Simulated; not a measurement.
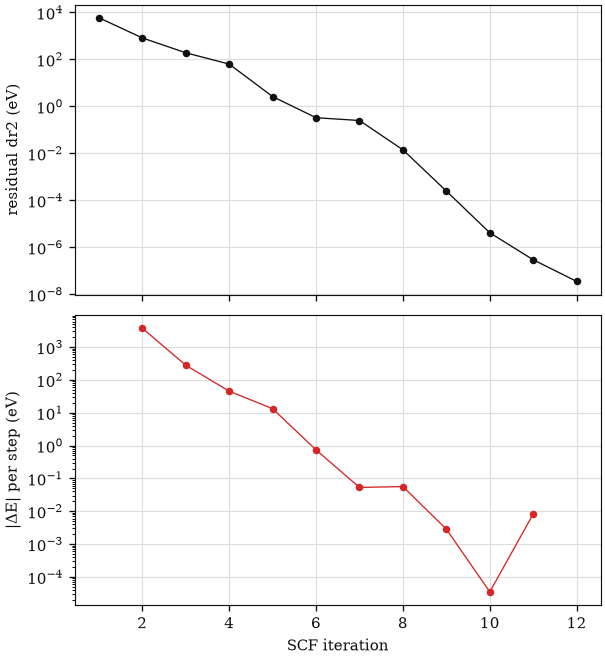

The plot shows the SCF iterations of a calculation: density residual dr2, step-to-step change of the Harris–Foulkes energy. Energy differences below 3 × 10⁻⁶ eV aren't drawn. The starting density is a sum of atomic densities corrected by a trained network.

LaNi₂B₂C (18 atoms in the cell), run with an electronic-structure code.

```
crystal:
  lattice:
    - [3.7436161752, 3.7436161752, 0.0]
    - [1.8718080876, 1.8718080876, 4.8713100293]
    - [7.4872323504, -3.7436161752, 0.0]
  atoms:
    - { symbol: B, position: [0.653139294, 0.6937214121, 0.0] }
    - { symbol: B, position: [0.9864726273, 0.6937214121, 0.3333333333] }
    - { symbol: B, position: [0.3198059606, 0.6937214121, 0.6666666667] }
    - { symbol: B, position: [0.346860706, 0.3062785879, 1.0] }
    - { symbol: B, position: [0.6801940394, 0.3062785879, 0.3333333333] }
    - { symbol: B, position: [0.0135273727, 0.3062785879, 0.6666666667] }
    - { symbol: C, position: [0.5, 0.0, 0.0] }
    - { symbol: C, position: [0.8333333333, 0.0, 0.3333333333] }
    - { symbol: C, position: [0.1666666667, 0.0, 0.6666666667] }
    - { symbol: La, position: [0.0, 0.0, 1.0] }
    - { symbol: La, position: [0.3333333333, 0.0, 0.3333333333] }
    - { symbol: La, position: [0.6666666667, 0.0, 0.6666666667] }
    - { symbol: Ni, position: [0.0833333333, 0.5, 0.8333333333] }
    - { symbol: Ni, position: [0.4166666667, 0.5, 0.1666666667] }
    - { symbol: Ni, position: [0.75, 0.5, 0.5] }
    - { symbol: Ni, position: [0.9166666667, 0.5, 0.1666666667] }
    - { symbol: Ni, position: [0.25, 0.5, 0.5] }
    - { symbol: Ni, position: [0.5833333333, 0.5, 0.8333333333] }
basis:
  ecutwfc: "80 eV"
  xc_grid: 2
kpoints:
  mp_grid: { grid: [5, 5, 5], shift: [0.0, 0.0, 0.0] }
hamiltonian:
  xc: pbesol
scf:
  occupations: { method: gaussian, width: 0.05 }
  max_iter: 100
output:
  forces: true
  eigenvalues: true
  stress: true
```

Run as:
```bash
dft run input.yaml --threads 8 --pin off --max-ram 14336MiB --backend cpu --events-out ev --progress --plain --runs-dir out
```

**Was self-consistency reached?**

Converged, in 12 iterations. The residual falls at every step.

**What is the residual at the start and at the end?**

It starts near 6 × 10³ and ends near 4 × 10⁻⁸ eV.

**Is anything amiss with this input?**

The input holds a fault (a cutoff far too low). The SCF closed all the same, which doesn't make the results meaningful for the real system.

Cost: the run behind this (18 atoms in its input) took 2.2 s on 8 threads of Arm Neoverse V2, with a peak memory of 0.59 GiB. The host was shared with other jobs. The program was a development build.
